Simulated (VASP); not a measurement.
# Nb₃Sn: crystal structure

Nb₃Sn, cubic, space group Pm3̄n (No. 223), with a = 5.288 Å. This is the relaxed structure, by r²SCAN with rVV10 dispersion in VASP.

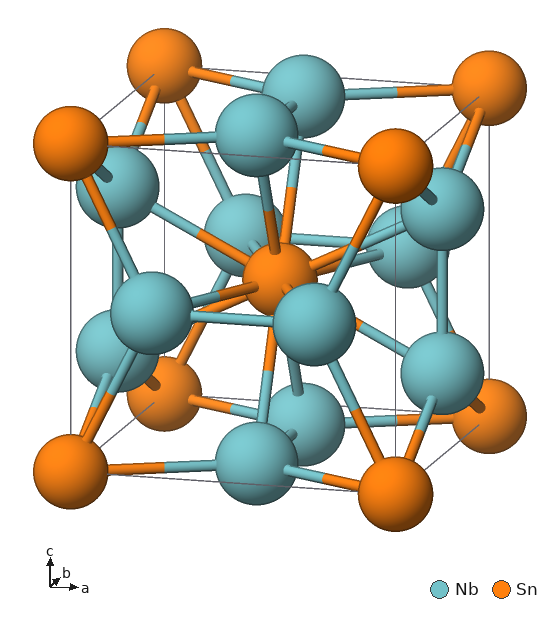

Thin lines mark the conventional cell.

Each Nb has two Nb neighbours, 2.64 Å away, in a straight line. Each Sn has twelve Nb neighbours, 2.96 Å away, at the corners of a distorted icosahedron.

The conventional cell holds 2 formula units in 147.8 Å³, which makes a density of 8.93 g/cm³. The relaxed cell's volume is 0.3 % larger than the measured one.

Measured cost: 4.3 min on 8 MPI ranks of Intel Xeon 6975P-C (Granite Rapids), shared host (VASP, cell relaxation, r2SCAN+rVV10, Nb3Sn, 8 atoms, k-mesh 4×4×4, cutoff 520 eV).
